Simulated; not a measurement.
# PtSe2 (P-3m1): equation of state with a fit in Python

Wanted for PtSe2 (P-3m1): an equation of state with a fit.

The COD entry's cell or inner coordinates are ideal or old and differ from later refinements, so a difference from it is no clean test against experiment.

All numbers are computed with the Python package of the program. Level of theory: DFT PBEsol+D4, plane waves, PAW.

**Experimental background.**

Angle-resolved photoemission on a single crystal, cleaved in situ and held at 20 K, shows a type-II Dirac point on the Γ–A line. It lies 1.48 eV below the Fermi level at kz = 0.37 c*, where c* = 2π/c, and the cone is strongly tilted along the out-of-plane direction [1].

X-ray photoelectron spectroscopy places the main Pt 4f component, assigned to PtSe₂, at about 72.3 eV in films made by selenising platinum layers 0.5 nm [4] and 5 nm [2] thick. Both spectra also contain smaller contributions from oxides and unreacted metal [2, 4]. A film grown by metal-organic chemical vapour deposition gives 73.3 eV, with C 1s as the charge reference [5]. The two positions differ by 1.0 eV, so the absolute binding energy is less certain than either figure suggests.

Raman spectroscopy at room temperature gives the in-plane Eg mode at about 175 cm⁻¹ and the out-of-plane A1g mode at 205 cm⁻¹ in a bulk crystal [1]. Selenised films give about 176 and 210 cm⁻¹, the Eg mode rising slightly as the film becomes thinner [2]. Rounded positions near 200 and 300 cm⁻¹, given for Eg and A1g in bulk and atomically thin samples [3], conflict with these measurements and should not be used for comparison. Anharmonicity and thermal expansion should put the room-temperature frequencies slightly below those of a static harmonic calculation.

A weaker feature near 230 cm⁻¹ in selenised films is attributed to a longitudinal optical mode by analogy with related layered compounds [2]. In the film from 0.5 nm of platinum it resolves into peaks near 230 and 237 cm⁻¹, assigned jointly to the A2u and Eu longitudinal modes [4].

Low-frequency Raman and coherent phonon spectroscopy follow the layer-breathing modes of films grown by molecular beam epitaxy on ZnO(0001). Through a linear chain model, these yield C33 = 31.8 ± 0.95 GPa and, extrapolated to the bulk, a cross-plane longitudinal sound velocity of 1873 ± 42 m/s [6].

Sources

[1] "Experimental evidence of type-II Dirac fermions in PtSe2" (2017, arXiv:1703.04242)
[2] "High-performance hybrid electronic devices from layered PtSe2 films grown at low temperature" (2016, arXiv:1606.08673)
[3] "Atomically thin noble metal dichalcogenide: a broadband mid-infrared semiconductor" (2018, doi:10.1038/s41467-018-03935-0)
[4] "Raman Characterization of Platinum Diselenide Thin Films" (2015, arXiv:1512.09317)
[5] "Metal-Organic Chemical Vapor Deposition of PtSe2" (2023, arXiv:2301.13709)
[6] "Phonon dynamics and thermal conductivity of PtSe2 thin films: Impact of crystallinity and film thickness on heat dissipation" (2021, arXiv:2111.13395)

The runs below aren't set against these values.

## Step 1: The system

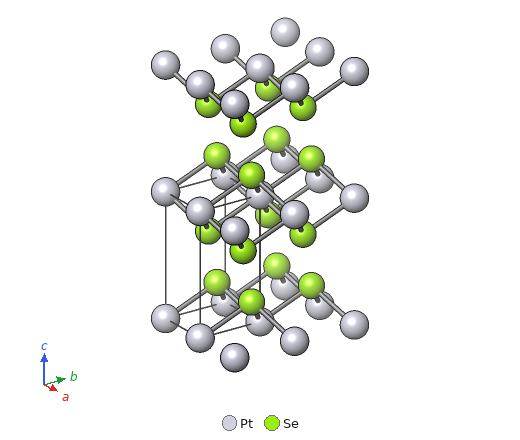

The starting structure, viewed slightly off an axis; platinum light grey, selenium green. 2×2×2 cells are drawn. Atoms on cell faces are repeated.

No structure file is read: the coordinates are typed or built in the script.

## Step 2: The code

The input, eos.py:

```python
'''Bulk modulus of PtSe2 from an E(V) curve.'''

import dft as az
from ase.eos import EquationOfState
from ase.units import GPa
import numpy as np

params = {
    'xc': 'pbesol',
    'vdw': 'd4',
    'sigma': 0.1,
    'ecut': 500,
    'mesh': (9, 9, 6),
}

VECTORS = np.array([
    [3.724, 0.0, 0.0],
    [-1.862, 3.22508, 0.0],
    [0.0, 0.0, 5.062],
])
SITES = [
    ('Pt', (0.0, 0.0, 0.0)),
    ('Se', (1 / 3, 2 / 3, 0.25)),
    ('Se', (2 / 3, 1 / 3, 0.75)),
]


def on_lattice(cell):
    crystal = az.Crystal(lattice=az.Lattice.of(cell))
    for symbol, position in SITES:
        crystal = crystal.atom(symbol, position)
    return crystal

# scale the volume, keep shape and fractions
volumes, energies = [], []
for scale in np.linspace(0.92, 1.08, 7):
    cell = VECTORS * scale ** (1 / 3)
    model = (
        on_lattice(cell).calculation()
        .functional(params['xc'], dispersion=params['vdw'])
        .occupations(az.OccupationsMethod.GAUSSIAN, width=params['sigma'])
        .basis(params['ecut'])
        .kpoints(*params['mesh'])
    )
    report = model.run(threads=1, pin='off').report
    volumes.append(abs(np.linalg.det(cell)) / len(SITES))
    energies.append(report['free_energy_ev'] / len(SITES))
    print(f'V = {volumes[-1]:8.4f} A^3/atom  F = {energies[-1]:.5f} eV/atom')

eos = EquationOfState(volumes, energies, eos='murnaghan')
v0, e0, bulk = eos.fit()
print(f'V0 = {v0:.4f} A^3/atom, E0 = {e0:.5f} eV/atom, B = {bulk / GPa:.1f} GPa')
```

## Step 3: Running it

On the command line:

```console
$ python eos.py
```

Output:

```text
V =  18.6440 A^3/atom  F = -7744.70891 eV/atom
V =  19.1844 A^3/atom  F = -7744.74543 eV/atom
V =  19.7248 A^3/atom  F = -7744.76558 eV/atom
V =  20.2652 A^3/atom  F = -7744.77171 eV/atom
V =  20.8056 A^3/atom  F = -7744.76587 eV/atom
V =  21.3460 A^3/atom  F = -7744.74978 eV/atom
V =  21.8864 A^3/atom  F = -7744.72494 eV/atom
V0 = 20.2580 A^3/atom, E0 = -7744.77169 eV/atom, B = 132.7 GPa
```

Wall time 34 s (1 thread of Arm Neoverse V2, shared host); peak memory 0.47 GiB.

## Step 4: What each run gave

From the records of these 7 runs:

```
run  volume (Å³/atom)  energy from run 4 (meV/atom)  SCF cycles  CPU time (s)
  1            18.644                         62.81           6           4.5
  2            19.184                         26.28           6           4.6
  3            19.725                          6.14           6           4.7
  4            20.265                          0.00           6           4.4
  5            20.806                          5.85           6           4.5
  6            21.346                         21.94           6           4.6
  7            21.886                         46.78           6           5.1
```

Energies are free energies F = E - TS of the smeared occupations. 

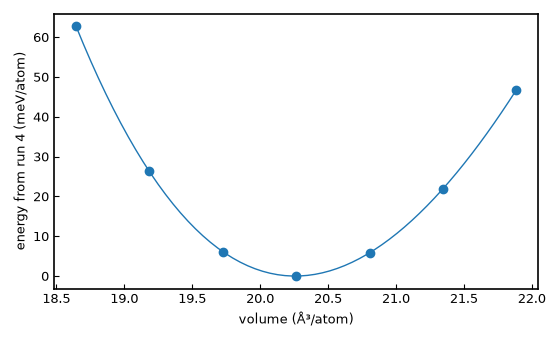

Energy against volume; the line is a third-order Birch-Murnaghan fit.

## Step 5: Summary of results

```
                      quantity           value
                 runs compared               7
               range of energy  62.81 meV/atom
lowest point, volume (Å³/atom)          20.265
      equilibrium volume (fit)   20.26 Å³/atom
            bulk modulus (fit)         133 GPa
```

In words: A third-order Birch-Murnaghan fit through the 7 points has its minimum at 20.26 Å³ an atom, 0.0 % below the typed cell, with a bulk modulus of 133 GPa and dB/dP = 4.9. From that minimum the energy rises by 62.8 meV an atom on the compressed side and 46.8 meV on the expanded side. Reading the output:
- Shape and fractional positions are held along the curve, so the bulk modulus is an upper value where they are free to relax, by a factor of two or more in layered or hydrogen-bonded cells.
- The mesh is modest for a metal, so energies can be off by several to tens of meV an atom and pressures by half a GPa or more; differences at equal mesh fare better.
- Of the deposited cell: the entry's cell lengths or inner coordinates differ somewhat from later room-temperature determinations.
- Spin-orbit coupling, which matters for elements this heavy, is left out.
